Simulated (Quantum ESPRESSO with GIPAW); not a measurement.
# Parts of the ¹¹⁹Sn shielding in Sn₂ClF₃

Sn₂ClF₃ (space group P2₁3, No. 198). GIPAW with PBEsol, as programmed for Quantum ESPRESSO, gave the shielding tensors, after the atoms had been relaxed in the given cell. The method adds up four parts: the currents of the core electrons, of the valence electrons as smooth waves, and two corrections for what these waves miss close to the nucleus, one diamagnetic and one paramagnetic.

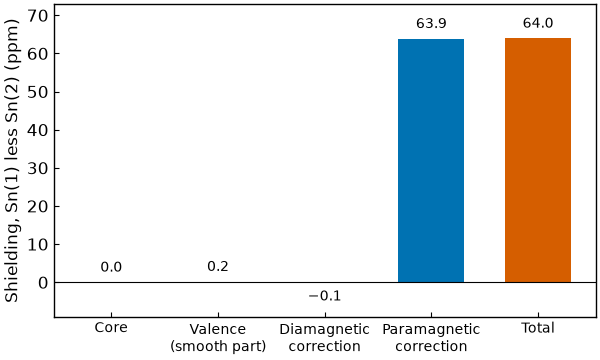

| site | neighbours | core | valence | diamagnetic corr. | paramagnetic corr. | shielding (ppm) |
| --- | --- | --- | --- | --- | --- | --- |
| Sn(2) | three F at 2.14 Å | 5052.5 | 105.6 | 102.8 | −1760.4 | 3500.4 |
| Sn(1) | three F at 2.19 Å | 5052.5 | 105.7 | 102.7 | −1696.5 | 3564.4 |

Sn(1) is shielded by 64.0 ppm more than Sn(2). Most of this, 63.9 ppm, comes from the paramagnetic correction. The core part is that of the free atom and so the same on both. Paramagnetic currents need empty states that the field can mix in, so they answer to bonding far more than diamagnetic ones do. Spin–orbit coupling, which Sn would call for, is left out. Whether Sn₂ClF₃ takes this structure at room conditions isn't tested here.

Unless a measurement is named, the values are calculated.

Measured cost of this study's runs, whether or not they are used above (PBEsol, Sn2ClF3, 24 atoms, k-mesh 4×4×4, cutoff 55 Ry), all on 4 MPI ranks of Arm Neoverse V2, shared host:

| program | run | wall time |
| --- | --- | --- |
| Quantum ESPRESSO's pw.x | SCF | 2.2 min |
| Quantum ESPRESSO's gipaw.x | NMR shieldings | 32 min |

Each time is that of one step. Some steps read the files of earlier runs, which need not all be listed here.

[This study's Quantum ESPRESSO runs used a patched development version (8.0dev).]
